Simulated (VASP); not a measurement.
# The band structure of TiPt₃, by element

TiPt₃ (space group Pm3̄m, No. 221), a = 3.924 Å. An r²SCAN calculation by VASP (7 × 7 × 7 k-points). The size of the dots shows how much of each state lies on each element, as shares of the weight projected on atoms.

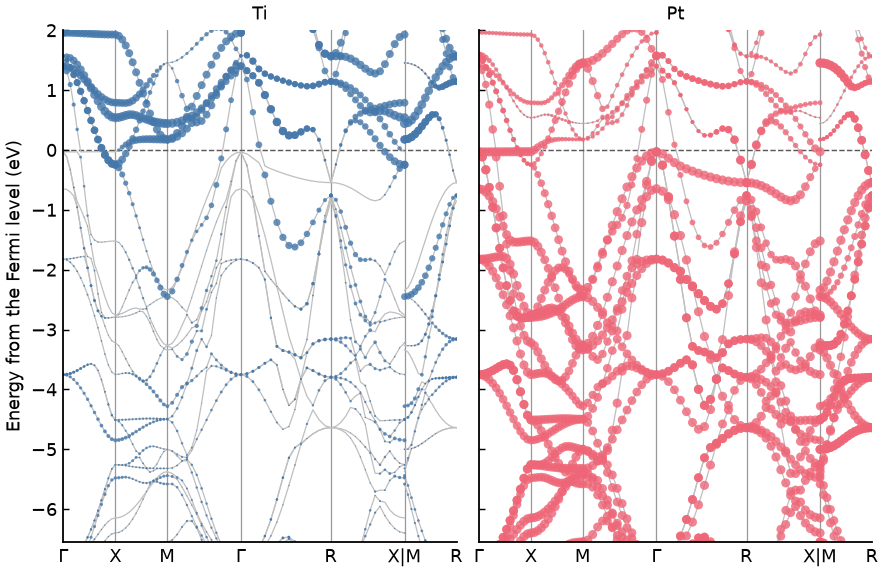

Within 0.3 eV of the Fermi level the states on these lines have 59 % of their weight on Pt and 41 % on Ti. No spin–orbit coupling is included, which for Pt changes the bands noticeably.

Measured cost: 91 s on 4 MPI ranks of AMD EPYC 7R43 (Zen 3), shared host (VASP, SCF and bands, r2SCAN, TiPt3, 4 atoms, k-mesh 7×7×7, cutoff 400 eV).
